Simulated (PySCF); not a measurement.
# SiI4: electronic structure in real space, part 3 of 3

For SiI4, the scripts below analyse its density (charges, bond critical points, surface potential), see where an electron leaves and enters and measure its response to a uniform field.

PySCF 2.14.0; Gaussian basis, gas phase. Earlier steps stand in the parts before.

**5. Response to an electric field (B3LYP/def2-svpd)**

File input.py:

```python
import numpy as np
from pyscf import gto, scf, dft
from pyscf.scf import atom_ks, atom_hf
from scipy.linalg import block_diag

def solve(mol, dm0=None, hcore=None):
    mf = (dft.UKS if mol.spin else dft.RKS)(mol, xc='b3lyp')
    mf.grids.level = 3
    mf = mf.density_fit(auxbasis='def2-universal-jkfit')
    mf.conv_tol, mf.max_cycle = 1e-8, 80
    if hcore is not None:
        mf.get_hcore = lambda *args: hcore
    mf.kernel(dm0)
    if not mf.converged:
        mf = mf.newton().run(mf.mo_coeff, mf.mo_occ, max_cycle=30)
    assert mf.converged, 'SCF not converged'
    return mf

mol = gto.M(atom='''
I     -1.36706     1.48514    -1.42685
Si    -0.00004    -0.00042    -0.00002
I      1.36706    -1.48509    -1.42685
I      1.48535     1.36687     1.42685
I     -1.48535    -1.36681     1.42685
''', basis='def2-svpd', ecp={'I': 'def2-svpd'}, charge=0, spin=0, verbose=4)
field = np.array([0.004, 0.0, 0.0])  # atomic units
mol.set_common_orig(mol.atom_charges() @ mol.atom_coords() / mol.atom_charges().sum())
mf = solve(mol)
out = dict(dm0=mf.make_rdm1(), d0=mf.dip_moment(unit='AU'), e0=mf.e_tot)
for name, sign in (('p', 1), ('m', -1)):
    h = mf.get_hcore() + sign * np.einsum('x,xij->ij', field, mol.intor('int1e_r'))
    mi = solve(mol, mf.make_rdm1(), h)
    out.update({'dm' + name: mi.make_rdm1(), 'd' + name: mi.dip_moment(unit='AU'), 'e' + name: mi.e_tot})
# spherically averaged free atoms, for the promolecule
atom_ks.AtomSphAverageRKS.init_guess_by_vsap = lambda self, mol=None: self.init_guess_by_minao(mol)  # core potentials
atm = atom_ks.get_atm_nrks(mol, xc='b3lyp')
pro = block_diag(*[(atm[a[0]][2] * atm[a[0]][3]) @ atm[a[0]][2].T for a in mol._atom])
np.savez('result.npz', pro=pro, **out)
```

Command:

```sh
$ OMP_NUM_THREADS=1 python input.py
```

Output:

```text
[ENV] PYSCF_TMPDIR <dir>
[ENV] PYSCF_MAX_MEMORY 2200
[INPUT] verbose = 4
[INPUT] num. atoms = 5
[INPUT] num. electrons = 114
[INPUT] charge = 0
[INPUT] spin (= nelec alpha-beta = 2S) = 0
[INPUT] symmetry False subgroup None
[INPUT] Mole.unit = angstrom
[INPUT] Symbol           X                Y                Z      unit          X                Y                Z       unit  Magmom
[INPUT]  1 I     -1.367060000000   1.485140000000  -1.426850000000 AA   -2.583368995848   2.806507856637  -2.696355720836 Bohr   0.0
[INPUT]  2 Si    -0.000040000000  -0.000420000000  -0.000020000000 AA   -0.000075589045  -0.000793684972  -0.000037794522 Bohr   0.0
[INPUT]  3 I      1.367060000000  -1.485090000000  -1.426850000000 AA    2.583368995848  -2.806413370330  -2.696355720836 Bohr   0.0
[INPUT]  4 I      1.485350000000   1.366870000000   1.426850000000 AA    2.806904699123   2.583009947884   2.696355720836 Bohr   0.0
[INPUT]  5 I     -1.485350000000  -1.366810000000   1.426850000000 AA   -2.806904699123  -2.582896564317   2.696355720836 Bohr   0.0

nuclear repulsion = 791.308788394964
number of shells = 62
number of NR pGTOs = 322
number of NR cGTOs = 164
basis = def2-svpd
ecp = {'I': 'def2-svpd'}

******** <class 'pyscf.df.df_jk.DFRKS'> ********
method = DFRKS
initial guess = minao
damping factor = 0
level_shift factor = 0
DIIS = <class 'pyscf.scf.diis.CDIIS'>
diis_start_cycle = 1
diis_space = 8
diis_damp = 0
SCF conv_tol = 1e-08
SCF conv_tol_grad = None
SCF max_cycles = 80
direct_scf = False
XC library pyscf.dft.libxc version 7.0.0
    S. Lehtola, C. Steigemann, M. J.T. Oliveira, and M. A.L. Marques.,  SoftwareX 7, 1–5 (2018)
XC functionals = b3lyp
    P. J. Stephens, F. J. Devlin, C. F. Chabalowski, and M. J. Frisch.,  J. Phys. Chem. 98, 11623 (1994)
radial grids:
    Treutler-Ahlrichs [JCP 102, 346 (1995); DOI:10.1063/1.469408] (M4) radial grids

becke partition: Becke, JCP 88, 2547 (1988); DOI:10.1063/1.454033
pruning grids: <function nwchem_prune at 0x7d12b286f600>
grids dens level: 3
symmetrized grids: False
atomic radii adjust function: <function treutler_atomic_radii_adjust at 0x7d12b286fba0>
small_rho_cutoff = 0
Set gradient conv threshold to 0.0001
Initial guess from minao.
tot grids = 107016
******** <class 'pyscf.df.df.DF'> ********
auxbasis = def2-universal-jkfit
init E= -1353.0345685329
  HOMO = -1.87200901280081  LUMO = -1.66261010367324  gap/eV = 5.69803
cycle= 1 E= -1475.51053105151  delta_E= -122  |g|= 5.78  |ddm|= 19.9
  HOMO = -0.0141667600001274  LUMO = 0.0202775099527932  gap/eV = 0.93728
cycle= 2 E= -1476.78466019035  delta_E= -1.27  |g|= 4.49  |ddm|= 18.5
  HOMO = -0.331841087672808  LUMO = -0.130987596115219  gap/eV = 5.46550
cycle= 3 E= -1480.48838482679  delta_E= -3.7  |g|= 0.867  |ddm|=  7.7
  HOMO = -0.310902274921412  LUMO = -0.18790267447392  gap/eV = 3.34699
cycle= 4 E= -1480.40539092458  delta_E= 0.083  |g|= 1.02  |ddm|= 2.85
  HOMO = -0.267588254835969  LUMO = -0.116574308751069  gap/eV = 4.10930
cycle= 5 E= -1480.75170590063  delta_E= -0.346  |g|= 0.0439  |ddm|= 1.53
  HOMO = -0.275257545214053  LUMO = -0.121283806181459  gap/eV = 4.18984
cycle= 6 E= -1480.7522423988  delta_E= -0.000536  |g|= 0.00756  |ddm|= 0.126
  HOMO = -0.274548772756719  LUMO = -0.120515568043935  gap/eV = 4.19146
cycle= 7 E= -1480.75226252156  delta_E= -2.01e-05  |g|= 0.00057  |ddm|= 0.0122
  HOMO = -0.274557772530734  LUMO = -0.120454538680775  gap/eV = 4.19336
cycle= 8 E= -1480.75226262997  delta_E= -1.08e-07  |g|= 0.000143  |ddm|= 0.00246
  HOMO = -0.274551616866437  LUMO = -0.120459548935756  gap/eV = 4.19306
cycle= 9 E= -1480.75226263547  delta_E= -5.5e-09  |g|= 8.28e-05  |ddm|= 0.000389
  HOMO = -0.274563199640582  LUMO = -0.120466237803747  gap/eV = 4.19319
Extra cycle  E= -1480.75226263331  delta_E= 2.15e-09  |g|= 0.000112  |ddm|= 0.000352
converged SCF energy = -1480.75226263331
Dipole moment(X, Y, Z, A.U.): -0.00020, -0.00213, -0.00014

******** <class 'pyscf.df.df_jk.DFRKS'> ********
method = DFRKS
initial guess = minao
damping factor = 0
level_shift factor = 0
DIIS = <class 'pyscf.scf.diis.CDIIS'>
diis_start_cycle = 1
diis_space = 8
diis_damp = 0
SCF conv_tol = 1e-08
SCF conv_tol_grad = None
SCF max_cycles = 80
direct_scf = False
XC library pyscf.dft.libxc version 7.0.0
    S. Lehtola, C. Steigemann, M. J.T. Oliveira, and M. A.L. Marques.,  SoftwareX 7, 1–5 (2018)
XC functionals = b3lyp
    P. J. Stephens, F. J. Devlin, C. F. Chabalowski, and M. J. Frisch.,  J. Phys. Chem. 98, 11623 (1994)
radial grids:
    Treutler-Ahlrichs [JCP 102, 346 (1995); DOI:10.1063/1.469408] (M4) radial grids

becke partition: Becke, JCP 88, 2547 (1988); DOI:10.1063/1.454033
pruning grids: <function nwchem_prune at 0x7d12b286f600>
grids dens level: 3
symmetrized grids: False
atomic radii adjust function: <function treutler_atomic_radii_adjust at 0x7d12b286fba0>
small_rho_cutoff = 0
Overwritten attributes  get_hcore  of <class 'pyscf.df.df_jk.DFRKS'>
Set gradient conv threshold to 0.0001
tot grids = 107016
******** <class 'pyscf.df.df.DF'> ********
auxbasis = def2-universal-jkfit
init E= -1480.752261848
  HOMO = -0.267268125438678  LUMO = -0.121174174615049  gap/eV = 3.97542
cycle= 1 E= -1480.7524531573  delta_E= -0.000191  |g|= 0.0503  |ddm|=  0.2
  HOMO = -0.273521068414153  LUMO = -0.12072251048717  gap/eV = 4.15786
cycle= 2 E= -1480.75178300501  delta_E= 0.00067  |g|= 0.0661  |ddm|= 0.211
  HOMO = -0.271882323605813  LUMO = -0.120941092933286  gap/eV = 4.10732
cycle= 3 E= -1480.75365931679  delta_E= -0.00188  |g|= 0.00452  |ddm|= 0.117
  HOMO = -0.271889211159314  LUMO = -0.120784832400176  gap/eV = 4.11176
cycle= 4 E= -1480.75366460375  delta_E= -5.29e-06  |g|= 0.00117  |ddm|= 0.00819
  HOMO = -0.271890604373501  LUMO = -0.120873497201636  gap/eV = 4.10938
cycle= 5 E= -1480.7536650267  delta_E= -4.23e-07  |g|= 0.000514  |ddm|= 0.0024
  HOMO = -0.271856614731055  LUMO = -0.120843638263572  gap/eV = 4.10927
cycle= 6 E= -1480.75366511942  delta_E= -9.27e-08  |g|= 8.42e-05  |ddm|= 0.000919
  HOMO = -0.271862037924488  LUMO = -0.120844577264201  gap/eV = 4.10939
cycle= 7 E= -1480.75366512219  delta_E= -2.77e-09  |g|= 2.17e-05  |ddm|= 0.000163
  HOMO = -0.271863995578024  LUMO = -0.120844055750361  gap/eV = 4.10946
Extra cycle  E= -1480.75366512219  delta_E= 6.37e-12  |g|= 2.3e-05  |ddm|= 7.46e-05
converged SCF energy = -1480.75366512219
Dipole moment(X, Y, Z, A.U.):  0.70159, -0.00134, -0.00003

******** <class 'pyscf.df.df_jk.DFRKS'> ********
method = DFRKS
initial guess = minao
damping factor = 0
level_shift factor = 0
DIIS = <class 'pyscf.scf.diis.CDIIS'>
diis_start_cycle = 1
diis_space = 8
diis_damp = 0
SCF conv_tol = 1e-08
SCF conv_tol_grad = None
SCF max_cycles = 80
direct_scf = False
XC library pyscf.dft.libxc version 7.0.0
    S. Lehtola, C. Steigemann, M. J.T. Oliveira, and M. A.L. Marques.,  SoftwareX 7, 1–5 (2018)
XC functionals = b3lyp
    P. J. Stephens, F. J. Devlin, C. F. Chabalowski, and M. J. Frisch.,  J. Phys. Chem. 98, 11623 (1994)
radial grids:
    Treutler-Ahlrichs [JCP 102, 346 (1995); DOI:10.1063/1.469408] (M4) radial grids

becke partition: Becke, JCP 88, 2547 (1988); DOI:10.1063/1.454033
pruning grids: <function nwchem_prune at 0x7d12b286f600>
grids dens level: 3
symmetrized grids: False
atomic radii adjust function: <function treutler_atomic_radii_adjust at 0x7d12b286fba0>
small_rho_cutoff = 0
Set gradient conv threshold to 0.0001
tot grids = 107016
******** <class 'pyscf.df.df.DF'> ********
auxbasis = def2-universal-jkfit
init E= -1480.75226341864
  HOMO = -0.267274930564423  LUMO = -0.12117426178866  gap/eV = 3.97560
cycle= 1 E= -1480.75245513747  delta_E= -0.000192  |g|= 0.0503  |ddm|=  0.2
  HOMO = -0.273520248442518  LUMO = -0.120722886902776  gap/eV = 4.15783
cycle= 2 E= -1480.75178568815  delta_E= 0.000669  |g|= 0.0661  |ddm|= 0.211
  HOMO = -0.271885600193787  LUMO = -0.120941139094299  gap/eV = 4.10741
cycle= 3 E= -1480.75366032119  delta_E= -0.00187  |g|= 0.00452  |ddm|= 0.117
  HOMO = -0.271892729641713  LUMO = -0.120785262119952  gap/eV = 4.11184
cycle= 4 E= -1480.75366560566  delta_E= -5.28e-06  |g|= 0.00117  |ddm|= 0.00818
  HOMO = -0.27189402372434  LUMO = -0.120873786428774  gap/eV = 4.10947
cycle= 5 E= -1480.75366602622  delta_E= -4.21e-07  |g|= 0.000514  |ddm|= 0.00239
  HOMO = -0.271860074863685  LUMO = -0.120843900768101  gap/eV = 4.10936
cycle= 6 E= -1480.75366611904  delta_E= -9.28e-08  |g|= 8.42e-05  |ddm|= 0.000919
  HOMO = -0.271865496304933  LUMO = -0.120844843916593  gap/eV = 4.10948
cycle= 7 E= -1480.75366612182  delta_E= -2.77e-09  |g|= 2.17e-05  |ddm|= 0.000163
  HOMO = -0.271867451902814  LUMO = -0.120844321026254  gap/eV = 4.10955
Extra cycle  E= -1480.7536661218  delta_E= 1.27e-11  |g|= 2.3e-05  |ddm|= 7.45e-05
converged SCF energy = -1480.7536661218
Dipole moment(X, Y, Z, A.U.): -0.70184, -0.00135, -0.00008
Spherically averaged atomic KS for {'I', 'Si'}

******** <class 'pyscf.scf.atom_ks.AtomSphAverageRKS'> ********
method = AtomSphAverageRKS
initial guess = vsap
damping factor = 0
level_shift factor = 0
diis_start_cycle = 1
diis_space = 12
SCF conv_tol = 1e-09
SCF conv_tol_grad = None
SCF max_cycles = 50
direct_scf = True
direct_scf_tol = 1e-13
XC library pyscf.dft.libxc version 7.0.0
    S. Lehtola, C. Steigemann, M. J.T. Oliveira, and M. A.L. Marques.,  SoftwareX 7, 1–5 (2018)
XC functionals = b3lyp
    P. J. Stephens, F. J. Devlin, C. F. Chabalowski, and M. J. Frisch.,  J. Phys. Chem. 98, 11623 (1994)
radial grids:
    Treutler-Ahlrichs [JCP 102, 346 (1995); DOI:10.1063/1.469408] (M4) radial grids

becke partition: Becke, JCP 88, 2547 (1988); DOI:10.1063/1.454033
pruning grids: <function nwchem_prune at 0x7d12b286f600>
grids dens level: 3
symmetrized grids: False
atomic radii adjust function: <function treutler_atomic_radii_adjust at 0x7d12b286fba0>
User specified grid scheme (100, 434)
small_rho_cutoff = 0
Set gradient conv threshold to 3.16228e-05
tot grids = 22968
init E= 524.792891963768
cycle= 1 E= 494.637244183317  delta_E= -30.2  |g|=    0  |ddm|= 8.28
cycle= 2 E= 494.254540814969  delta_E= -0.383  |g|=    0  |ddm|= 6.63
cycle= 3 E= 493.595841541477  delta_E= -0.659  |g|=    0  |ddm|= 2.75
cycle= 4 E= 493.582518267816  delta_E= -0.0133  |g|=    0  |ddm|= 1.03
cycle= 5 E= 493.569873979213  delta_E= -0.0126  |g|=    0  |ddm|= 0.489
cycle= 6 E= 493.569532726082  delta_E= -0.000341  |g|=    0  |ddm|= 0.158
cycle= 7 E= 493.569221249476  delta_E= -0.000311  |g|=    0  |ddm|= 0.0782
cycle= 8 E= 493.569213378269  delta_E= -7.87e-06  |g|=    0  |ddm|= 0.0238
cycle= 9 E= 493.569206282468  delta_E= -7.1e-06  |g|=    0  |ddm|= 0.0119
cycle= 10 E= 493.56920610155  delta_E= -1.81e-07  |g|=    0  |ddm|= 0.0036
cycle= 11 E= 493.569205938759  delta_E= -1.63e-07  |g|=    0  |ddm|= 0.0018
cycle= 12 E= 493.569205934602  delta_E= -4.16e-09  |g|=    0  |ddm|= 0.000546
cycle= 13 E= 493.569205930752  delta_E= -3.85e-09  |g|=    0  |ddm|= 0.000193
cycle= 14 E= 493.569205930689  delta_E= -6.36e-11  |g|=    0  |ddm|= 1.96e-05
Extra cycle  E= 493.569205930683  delta_E= -6.08e-12  |g|=    0  |ddm|= 1.89e-05
Atomic HF for atom  I  converged. SCF energy = 493.569205930683

******** <class 'pyscf.scf.atom_ks.AtomSphAverageRKS'> ********
method = AtomSphAverageRKS
initial guess = vsap
damping factor = 0
level_shift factor = 0
diis_start_cycle = 1
diis_space = 12
SCF conv_tol = 1e-09
SCF conv_tol_grad = None
SCF max_cycles = 50
direct_scf = True
direct_scf_tol = 1e-13
XC library pyscf.dft.libxc version 7.0.0
    S. Lehtola, C. Steigemann, M. J.T. Oliveira, and M. A.L. Marques.,  SoftwareX 7, 1–5 (2018)
XC functionals = b3lyp
    P. J. Stephens, F. J. Devlin, C. F. Chabalowski, and M. J. Frisch.,  J. Phys. Chem. 98, 11623 (1994)
radial grids:
    Treutler-Ahlrichs [JCP 102, 346 (1995); DOI:10.1063/1.469408] (M4) radial grids

becke partition: Becke, JCP 88, 2547 (1988); DOI:10.1063/1.454033
pruning grids: <function nwchem_prune at 0x7d12b286f600>
grids dens level: 3
symmetrized grids: False
atomic radii adjust function: <function treutler_atomic_radii_adjust at 0x7d12b286fba0>
User specified grid scheme (100, 434)
small_rho_cutoff = 0
Set gradient conv threshold to 3.16228e-05
tot grids = 24008
init E= 502.102428517039
cycle= 1 E= 502.080303190656  delta_E= -0.0221  |g|=    0  |ddm|= 0.353
cycle= 2 E= 502.079559845034  delta_E= -0.000743  |g|=    0  |ddm|= 0.222
cycle= 3 E= 502.079431110454  delta_E= -0.000129  |g|=    0  |ddm|= 0.0872
cycle= 4 E= 502.079408430442  delta_E= -2.27e-05  |g|=    0  |ddm|= 0.0366
cycle= 5 E= 502.079404437794  delta_E= -3.99e-06  |g|=    0  |ddm|= 0.0154
cycle= 6 E= 502.079403734455  delta_E= -7.03e-07  |g|=    0  |ddm|= 0.00645
cycle= 7 E= 502.079403610587  delta_E= -1.24e-07  |g|=    0  |ddm|= 0.00271
cycle= 8 E= 502.07940358877  delta_E= -2.18e-08  |g|=    0  |ddm|= 0.00114
cycle= 9 E= 502.079403584928  delta_E= -3.84e-09  |g|=    0  |ddm|= 0.000477
cycle= 10 E= 502.079403584251  delta_E= -6.77e-10  |g|=    0  |ddm|= 0.0002
Extra cycle  E= 502.079403584132  delta_E= -1.19e-10  |g|=    0  |ddm|= 8.4e-05
Atomic HF for atom  Si  converged. SCF energy = 502.079403584132
```

Run time: 31 s. Hardware: 1 thread of Intel Xeon 6975P-C (Granite Rapids), shared host; peak memory 0.94 GiB.

**6. Post-processing**

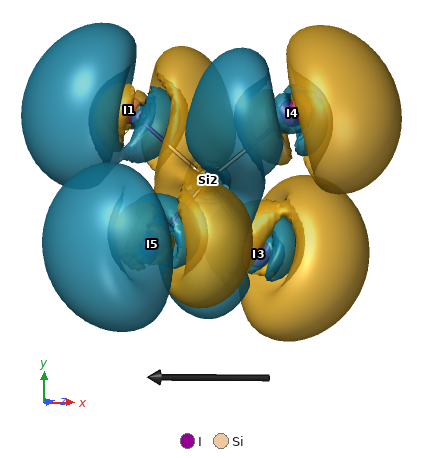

Change of the electron density in a uniform field of 0.21 V/Å along −x (arrow), surfaces at ±0.0008 e/Å³ (yellow: gain, teal: loss).

> What dipole is induced, and what polarisability does it imply?

The induced dipole is 1.78 D (along the field); α along this axis, from the fields in both directions, is 175 bohr³ (26.0 Å³).

**7. Summary of results**

This closing draws on all 3 parts.

| quantity | value |
| --- | --- |
| dipole moment (B3LYP/def2-svpd) | 0.01 D |
| HOMO, LUMO (B3LYP/def2-svpd) | -7.47, -3.28 eV |
| polarisability along the field (B3LYP/def2-svpd) | 175.4 bohr³ |

**Reading.** At B3LYP/def2-svpd: The highest Hirshfeld charge is on Si2 (+0.21 e), the lowest on I1, I3, I4 and I5 (−0.05 e). All values hold at the given geometry, in the gas phase.
